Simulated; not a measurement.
**Run report: Eu$_{9}$Zn$_{8}$Si$_{8}$, single-point calculation (part 1 of 2)**

Eu$_{9}$Zn$_{8}$Si$_{8}$ (defect cell, 25 atoms in the cell), computed with DFT PBE, scalar-relativistic, plane waves, PAW, spin-polarised.

The structure derives from an entry of the Crystallography Open Database. It belongs to a series of runs on one base structure; here: search for the state of the open shells. Figures and captions count atoms from 1; the log counts them from 0 in places.

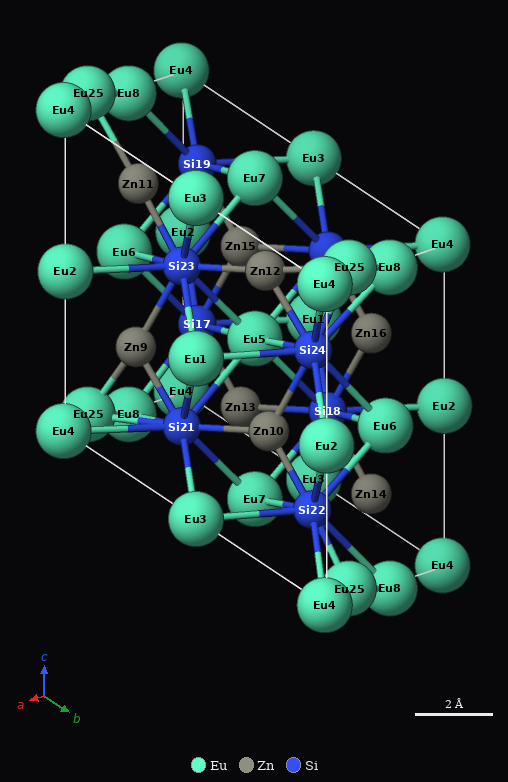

*The structure (ball-and-stick view of the cell of the calculation, seen slightly off an axis; atoms are numbered from 1 in the order of the input). An atom can appear more than once, as a periodic image.*

### Input
```yaml
crystal:
  lattice:
    - [0.0, 0.0, -8.4529868227]
    - [4.2430435455, -7.3491670109, 0.0]
    - [-8.4860871008, 5.7e-09, 0.0]
  atoms:
    - { symbol: Eu, position: [0.0, 0.5, 0.5], spin: 7.42 }
    - { symbol: Eu, position: [0.0, 1.0, 0.5], spin: 7.42 }
    - { symbol: Eu, position: [0.0, 0.5, 1.0], spin: 7.42 }
    - { symbol: Eu, position: [-0.00328615, 0.9915729817, 0.9977835497], spin: 7.42 }
    - { symbol: Eu, position: [0.5, 0.5, 0.5], spin: 7.42 }
    - { symbol: Eu, position: [0.5, 1.0, 0.5], spin: 7.42 }
    - { symbol: Eu, position: [0.5, 0.5, 1.0], spin: 7.42 }
    - { symbol: Eu, position: [0.4935888126, 1.0140283315, 0.9998517774], spin: 7.42 }
    - { symbol: Zn, position: [0.7529774358, 0.1585873812, 0.3206959241] }
    - { symbol: Zn, position: [0.75, 0.6666666667, 0.3333333333] }
    - { symbol: Zn, position: [0.75, 0.1666666667, 0.8333333333] }
    - { symbol: Zn, position: [0.7537515647, 0.655172219, 0.8274255536] }
    - { symbol: Zn, position: [0.25, 0.3333333333, 0.1666666667] }
    - { symbol: Zn, position: [0.25, 0.8333333333, 0.1666666667] }
    - { symbol: Zn, position: [0.25, 0.3333333333, 0.6666666667] }
    - { symbol: Zn, position: [0.25, 0.8333333333, 0.6666666667] }
    - { symbol: Si, position: [0.25, 0.1666666667, 0.3333333333] }
    - { symbol: Si, position: [0.25, 0.6666666667, 0.3333333333] }
    - { symbol: Si, position: [0.25, 0.1666666667, 0.8333333333] }
    - { symbol: Si, position: [0.25, 0.6666666667, 0.8333333333] }
    - { symbol: Si, position: [0.75, 0.3333333333, 0.1666666667] }
    - { symbol: Si, position: [0.7528052569, 0.8339141941, 0.1798546497] }
    - { symbol: Si, position: [0.75, 0.3333333333, 0.6666666667] }
    - { symbol: Si, position: [0.7543088136, 0.8377384137, 0.6788739604] }
    - { symbol: Eu, position: [0.7489076116, 0.9719371141, 0.0084232826], spin: 6.0 }
basis:
  ecutwfc: 420
  xc_grid: 2
kpoints:
  mp_grid: { grid: [1, 1, 1], shift: [0.0, 0.0, 0.0] }
hamiltonian:
  xc: pbe
scf:
  occupations: { method: gaussian, width: 0.05 }
output:
  forces: true
  stress: false
  eigenvalues: true
  populations: true
magnetization:
  spin_polarized: true
```

Machine: 8 threads of Intel Xeon (Granite Rapids), 32 GiB of memory available, shared host.

Launched with:
```bash
dft run input.yaml --threads 8 --pin off --max-ram 14336MiB --backend cpu --events-out ev --progress --plain --runs-dir out
```

### What the program printed
```
Warning: where an SCF of this run starts from atoms to list the orders of its open shells, Eu (sites 0, 1, 2, 3, 4, 5, 6, 7, from 0) starts with 6.32 μB on its 4f shell and 0.68 μB on its 5d shell, in the place of the 7.42 μB that the deck gives it: its open shells can hold no more by Hund's first rule. To start from spheres of the given moment, type scf.initial_density.shell_occupations: []
Warning: where an SCF of this run starts from atoms to list the orders of its open shells, Eu (site 24, from 0) starts with 6.32 μB on its 4f shell, in the place of the 6.00 μB that the deck gives it: an open f shell starts with all that it can hold by Hund's first rule. To start from spheres of the given moment, type scf.initial_density.shell_occupations: []
Eu: projections on atomic orbitals take those of the free atom [Kr 4d10] 4f7 5s2 5p6 5d0 6s2, of charge +0.00 (hamiltonian.pseudopotentials.projection_atoms); the dataset's partial waves leave at most 1.0e-3 of an orbital's norm unspanned inside its sphere
Engine: dft, x86_64-unknown-linux-gnu
Pseudopotentials: kind: paw
Pseudopotential: Eu, paw, valence charge 17, recommended cutoff 420 eV (normal), Eu.paw
Pseudopotential: Zn, paw, valence charge 12, recommended cutoff 420 eV (normal), Zn.paw
Pseudopotential: Si, paw, valence charge 4, recommended cutoff 420 eV (normal), Si.paw
Functional definition: PBE
  parameter kappa = 0.804
  parameter beta = 0.06672455060314922
  exchange = pbe_x(kappa = kappa, mu = beta*pi^2/3)
  correlation = pbe_c(beta = beta)
Crystal: 25 atoms, lattice volume = 527.176 Å³
Basis set: ecut = 420 eV, 10223 PW (Γ), exchange–correlation on 120×120×120 points (8 copies of the dense FFT grid, shifted against one another)
Bands: 208, of which v1, the nominal top of the filled ones, is band 141 counted from 1 (140 counted from 0)
Symmetry: 1 space group operations
Space group: P1 (ITA 1), of the structure as read, at distance tolerance 8.1e-5 Å
Magnetic group: BNS 1.1 (UNI 1), of the structure as read, at distance tolerance 8.1e-5 Å
k-points: 1
Non-local potential: Eu, projectors of the file, l = 0: 3, l = 1: 2, l = 2: 2, l = 3: 3
Non-local potential: Zn, projectors of the file, l = 0: 2, l = 1: 2, l = 2: 3, l = 3: 1
Non-local potential: Si, projectors of the file, l = 0: 2, l = 1: 2, l = 2: 2
PAW form: soft (Blöchl's): semilocal exchange-correlation on the pseudo side does not see the compensation charge
PAW one-centre angular grid: Eu, 590 points (default); XC on 64 Gauss nodes
PAW one-centre angular grid: Zn, 590 points (default); XC on 64 Gauss nodes
PAW one-centre angular grid: Si, 110 points (default); XC on 64 Gauss nodes
Initial density: superposition of atomic densities (chi_scale 0.1, normalization cell)
Starting moments: Σ|m| = 65.36 μB on 9 of 25 sites
Initial wavefunctions: pseudopotential atomic-orbital guess
Functional: x = pbe(κ = 0.804, μ = 0.2195149727645171), c = pbe(β = 0.06672455060314922)
SCF iter   1: F=—  HF=-110540.290364 eV  |F-HF|=—  |Δ(HF+E_count)|=         —  Δρ=4.45e-2 (↑4.45e-2 ↓4.03e-2)  dr2=7.53e1  dr2_m=2.02e0  M=61.648 μB ∫|m|=62.053 μB  β_m=0.30  ethr=3.10e-3  ⟨swp⟩=9.5  Hψ=2079  notcnv=0  defer=5
Mixer restart at iter 1: flushing history
preconditioner: auto → Kerker (q_TF=auto, 2.457 Å⁻¹)  [metal: Δε(μ)=0.024 eV  Ē_g=10.054 eV  σ=0.050 eV  W_gap=0.26  n_scr=144 (ndim 8)  ℏωp=26.1 eV  f_vac=0.000  D(μ)=36.85/eV (n_scr^D=404)]
spin=Collinear: Kerker preconditioning applied to the charge; magnetization (m = ρ↑ − ρ↓) channel mixes plain (no charge-response kernel on spin).
SCF iter   2: F=—  HF=-110534.808953 eV  |F-HF|=—  |Δ(HF+E_count)|=    5.48e0  Δρ=2.45e-2 (↑2.45e-2 ↓2.22e-2)  dr2=3.34e1  dr2_m=8.61e-1  M=61.276 μB ∫|m|=61.914 μB  β_m=0.43  ethr=3.10e-3  ⟨swp⟩=3.5  Hψ=831  notcnv=0  defer=56
preconditioner: auto → Resta (q_TF=auto, 2.457 Å⁻¹)  ε∞=7.2  [insulator: Δε(μ)=0.058 eV  Ē_g=10.487 eV  σ=0.050 eV  W_gap=0.57  n_scr=144 (ndim 8)  ℏωp=26.2 eV  f_vac=0.000  D(μ)=30.04/eV (n_scr^D=314)  ε∞_Penn≈7.2]
spin=Collinear: Resta preconditioning applied to the charge; magnetization (m = ρ↑ − ρ↓) channel mixes plain (no charge-response kernel on spin).
SCF iter   3: F=—  HF=-110532.243240 eV  |F-HF|=—  |Δ(HF+E_count)|=    2.57e0  Δρ=1.38e-2 (↑1.38e-2 ↓1.17e-2)  dr2=3.75e0  dr2_m=2.26e-1  M=61.189 μB ∫|m|=62.480 μB  β_m=0.42  ethr=3.10e-3  ⟨swp⟩=3.5  Hψ=888  notcnv=0  defer=60
SCF iter   4: F=—  HF=-110532.289988 eV  |F-HF|=—  |Δ(HF+E_count)|=   4.67e-2  Δρ=8.50e-3 (↑8.50e-3 ↓4.00e-3)  dr2=4.82e-1  dr2_m=9.76e-2  M=61.330 μB ∫|m|=62.917 μB  β_m=0.71  ethr=1.34e-3  ⟨swp⟩=3.5  Hψ=813  notcnv=0  defer=60
SCF iter   5: F=—  HF=-110532.824553 eV  |F-HF|=—  |Δ(HF+E_count)|=   5.35e-1  Δρ=5.36e-3 (↑5.36e-3 ↓2.38e-3)  dr2=2.10e-1  dr2_m=3.84e-2  M=61.574 μB ∫|m|=63.439 μB  β_m=0.62  ethr=1.72e-4  ⟨swp⟩=4.5  Hψ=981  notcnv=0  defer=59
SCF iter   6: F=—  HF=-110532.851210 eV  |F-HF|=—  |Δ(HF+E_count)|=         —  Δρ=2.04e-3 (↑2.04e-3 ↓1.51e-3)  dr2=4.67e-2  dr2_m=4.03e-3  M=61.804 μB ∫|m|=63.735 μB  β_m=0.62  ethr=7.46e-5  ⟨swp⟩=4.0  Hψ=992  notcnv=0  defer=59
Mixer restart at iter 6: flushing history
SCF iter   7: F=—  HF=-110532.872278 eV  |F-HF|=—  |Δ(HF+E_count)|=   2.11e-2  Δρ=1.43e-3 (↑1.43e-3 ↓7.98e-4)  dr2=1.94e-2  dr2_m=2.81e-3  M=61.976 μB ∫|m|=63.860 μB  β_m=0.68  ethr=1.66e-5  ⟨swp⟩=2.5  Hψ=855  notcnv=0  defer=59
SCF iter   8: F=—  HF=-110532.886565 eV  |F-HF|=—  |Δ(HF+E_count)|=   1.43e-2  Δρ=1.26e-3 (↑1.26e-3 ↓7.35e-4)  dr2=1.46e-2  dr2_m=2.11e-3  M=62.108 μB ∫|m|=63.965 μB  β_m=0.65  ethr=6.91e-6  ⟨swp⟩=3.5  Hψ=835  notcnv=0  defer=59
SCF iter   9: F=—  HF=-110532.897727 eV  |F-HF|=—  |Δ(HF+E_count)|=   1.12e-2  Δρ=4.17e-4 (↑3.50e-4 ↓4.17e-4)  dr2=2.06e-3  dr2_m=3.70e-4  M=62.314 μB ∫|m|=64.112 μB  β_m=0.83  ethr=5.18e-6  ⟨swp⟩=2.5  Hψ=864  notcnv=0  defer=59
SCF iter  10: F=—  HF=-110532.900626 eV  |F-HF|=—  |Δ(HF+E_count)|=   2.90e-3  Δρ=2.32e-4 (↑2.32e-4 ↓2.26e-4)  dr2=7.79e-4  dr2_m=1.04e-4  M=62.456 μB ∫|m|=64.200 μB  β_m=0.81  ethr=7.34e-7  ⟨swp⟩=2.5  Hψ=795  notcnv=0  defer=61
SCF iter  11: F=—  HF=-110532.900955 eV  |F-HF|=—  |Δ(HF+E_count)|=   3.29e-4  Δρ=1.83e-4 (↑1.83e-4 ↓1.72e-4)  dr2=3.17e-4  dr2_m=3.12e-5  M=62.504 μB ∫|m|=64.226 μB  β_m=0.68  ethr=2.77e-7  ⟨swp⟩=2.0  Hψ=729  notcnv=0  defer=61
SCF iter  12: F=—  HF=-110532.900891 eV  |F-HF|=—  |Δ(HF+E_count)|=   6.41e-5  Δρ=7.12e-5 (↑6.30e-5 ↓7.12e-5)  dr2=4.20e-5  dr2_m=1.06e-5  M=62.517 μB ∫|m|=64.232 μB  β_m=0.84  ethr=1.13e-7  ⟨swp⟩=2.0  Hψ=619  notcnv=0  defer=61
SCF iter  13: F=—  HF=-110532.902269 eV  |F-HF|=—  |Δ(HF+E_count)|=   1.38e-3  Δρ=3.41e-5 (↑3.41e-5 ↓3.11e-5)  dr2=1.09e-5  dr2_m=2.42e-6  M=62.530 μB ∫|m|=64.234 μB  β_m=0.80  ethr=1.50e-8  ⟨swp⟩=2.0  Hψ=700  notcnv=0  defer=61
SCF iter  14: F=—  HF=-110532.902275 eV  |F-HF|=—  |Δ(HF+E_count)|=   6.31e-6  Δρ=2.45e-5 (↑2.45e-5 ↓1.24e-5)  dr2=4.68e-6  dr2_m=6.90e-7  M=62.538 μB ∫|m|=64.237 μB  β_m=0.69  ethr=3.89e-9  ⟨swp⟩=2.0  Hψ=698  notcnv=0  defer=61
SCF iter  15: F=—  HF=-110532.902276 eV  |F-HF|=—  |Δ(HF+E_count)|=   2.17e-7  Δρ=6.13e-6 (↑6.13e-6 ↓5.61e-6)  dr2=4.33e-7  dr2_m=4.51e-8  M=62.540 μB ∫|m|=64.237 μB  β_m=0.84  ethr=1.66e-9  ⟨swp⟩=2.0  Hψ=696  notcnv=0  defer=61
SCF iter  16: F=—  HF=-110532.902276 eV  |F-HF|=—  |Δ(HF+E_count)|=   5.43e-7  Δρ=5.71e-6 (↑5.71e-6 ↓3.90e-6)  dr2=3.41e-7  dr2_m=2.59e-8  M=62.541 μB ∫|m|=64.238 μB  β_m=0.69  ethr=1.54e-10  ⟨swp⟩=2.0  Hψ=699  notcnv=0  defer=61
SCF iter  17: F=—  HF=-110532.902276 eV  |F-HF|=—  |Δ(HF+E_count)|=   1.73e-8  Δρ=2.25e-6 (↑2.25e-6 ↓1.27e-6)  dr2=4.79e-8  dr2_m=5.07e-9  M=62.541 μB ∫|m|=64.238 μB  β_m=0.67  ethr=1.21e-10  ⟨swp⟩=2.0  Hψ=673  notcnv=0  defer=61
SCF iter  18: F=—  HF=-110532.902276 eV  |F-HF|=—  |Δ(HF+E_count)|=   3.25e-8  Δρ=6.19e-7 (↑6.19e-7 ↓5.43e-7)  dr2=4.41e-9  dr2_m=6.30e-10  M=62.541 μB ∫|m|=64.238 μB  β_m=0.84  ethr=1.70e-11  ⟨swp⟩=2.0  Hψ=700  notcnv=0  defer=61
SCF iter  19: F=—  HF=-110532.902276 eV  |F-HF|=—  |Δ(HF+E_count)|=   1.14e-8  Δρ=8.44e-7 (↑8.44e-7 ↓3.71e-7)  dr2=4.66e-9  dr2_m=6.70e-10  M=62.541 μB ∫|m|=64.238 μB  β_m=0.84  ethr=1.57e-12  ⟨swp⟩=2.0  Hψ=699  notcnv=0  defer=61
SCF iter  20: F=-110532.902276 eV  HF=-110532.902276 eV  |F-HF|=8.14e-8  |Δ(HF+E_count)|=   8.66e-9  Δρ=3.30e-6 (↑3.30e-6 ↓5.60e-7)  dr2=7.78e-8  dr2_m=1.16e-8  M=62.541 μB ∫|m|=64.238 μB  ethr=1.57e-12  ⟨swp⟩=13.0  Hψ=2417  notcnv=0
SCF 1 converged in 20 iterations: F = -110532.902276 eV  dr2 = 7.78e-8
  greatest PAW one-centre occupation: 1.000 electrons in one spin orbital (limit 2), on the Eu atom at site 24 (counted from 0), in its partial waves of l = 0
```

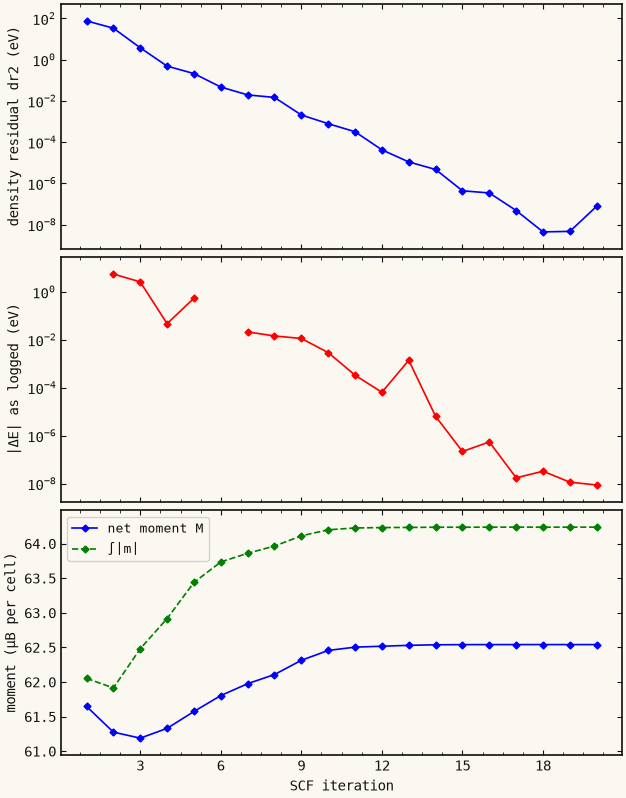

*Convergence of the self-consistent field: density residual dr2, size of the energy change and magnetic moment against the SCF iteration.*

The residual comes down, with one marked jump up, by a factor of about 15, at step 20. The net moment goes from 61.6 to 62.5 μB per cell.

```
WARN: an SCF from ferrimagnetic starting moments (7.42, 7.42, 7.42, -7.42, 7.42, 7.42, 7.42, -7.42, 0.00, 0.00, 0.00, 0.00, 0.00, 0.00, 0.00, 0.00, 0.00, 0.00, 0.00, 0.00, 0.00, 0.00, 0.00, 0.00, 6.14 Bohr magnetons, atom by atom) was not made, by what the run has read of turns of its moments that order reads lower: the deck asks for what bars it, or types moments that do (magnetization.spin_polarized, in the input reference, names some of the keys), or the run goes by scf.lower_state_search: light, the default, which as a rule tries one only behind a close that has lost an order of both signs, or on which an open d or half-filled 4f shell of a PAW file has lost a moment that was set nearer to Hund's than to what is left; or, under a Hubbard U, one that names an f shell that the input leaves bare beside given moments, or a larger moment for a shell of low spin that is given one. standard, with a start from the atoms, tries one behind each close (in a relaxation, ahead of its steps or at their end). To set out from that order, type those moments (crystal.atoms[].spin; where shells were raised to Hund's moment, beside crystal.symmetry.detect: false) under scf.lower_state_search: light. The bands of the close that named these starting moments, or of the one ahead of a search that led to it (under cold or Methfessel-Paxton smearing those of the Gaussian ahead of it) read a cost of -746.52 meV for the turn to them, carried on from a small turn
SCF converged after 20 iterations
Magnetization: 62.5413 μB (171.7706 up, 109.2294 down)
Absolute magnetization: 64.2760 μB (∫|ρ↑−ρ↓|, with the PAW one-centre terms)
Spin contamination: 1.1865 ħ² per cell (⟨S²⟩ above its minimum at these occupations)
Per-site moments (μB) at R_I (Å): [(6.730411751412554, 1.3127836908308217), (6.725131945751427, 1.2981913967012069), (6.72988233795518, 1.3135327947810052), (6.134797460930538, 0.8690684447751759), (6.741583397971819, 1.330042551389167), (6.742700602128746, 1.3112618727351342), (6.742755220745577, 1.3307819402740664), (6.245017409936354, 0.9053141095715322), (0.016239739916263863, 0.9527770063331941), (0.0382322483106698, 0.9726393728328855), (0.01942713960046887, 0.9978842543664578), (0.02520077646409929, 0.9636883778248512), (0.024310474402163426, 1.0105104632017652), (0.021288520438308357, 1.0105104632017656), (0.046617406809893236, 1.0105104632017656), (0.01965470002915785, 1.0105104632017663), (-0.06991576471718466, 1.0105104632017652), (-0.026511469952691817, 1.0105104632017656), (-0.04628139530101917, 1.0105104632017656), (-0.07520770818000708, 1.0105104632017663), (-0.027352539183622113, 0.9974057410625258), (-0.039806408756352926, 0.9400391953605083), (-0.0996724207080556, 0.975752535236149), (-0.03909231716722432, 0.9978842543664578), (5.885950435293068, 0.8690684447751759)]
Free energy (F): -110532.902276 eV
Harris-Foulkes:  -110532.902276 eV  (|F-HF|=8.14e-8)
Internal energy: -110532.867608 eV  (E = F + TS)
E sigma→0 (E₀):  -110532.884942 eV
Entropy (-TS):   -0.034668 eV (-1.387 meV/atom)
Fermi energy:    10.882557 eV
--- Per-component energies (eV) ---
  E_band       = 476.212180
  E_kinetic    = 4666.567648
  E_local      = -33225.646605  (includes V_loc(G=0)·N_el)
  E_nonlocal   = 9163.761453
  E_hartree    = 13786.417717
  E_xc         = -3200.333949
  E_vxc        = -2702.293225  (∫ρ·V_xc dr)
  E_paw        = -76087.874169  (= ΣΔE_a)
  E_vpaw       = -4998.981518  (= ΣTr[D̂ρ^β])
  E_aug_tail   = -0.002908  (compensation charges beyond the density's cutoff)
  E_ewald      = -25635.756795
  E_smearing   = -0.034668  (= −TS)
  E_closure    = -0.000000  (closes the sum)
  Σ components = -110532.902276   (vs F -110532.902276, Δ=0.00e0)
```

Run time: the PBE single point behind this (25 atoms in its input) needed 5.7 s (wall time) on 8 threads of Intel Xeon 6975P-C (Granite Rapids). The machine was shared, so the time is rough. The program was a development build.
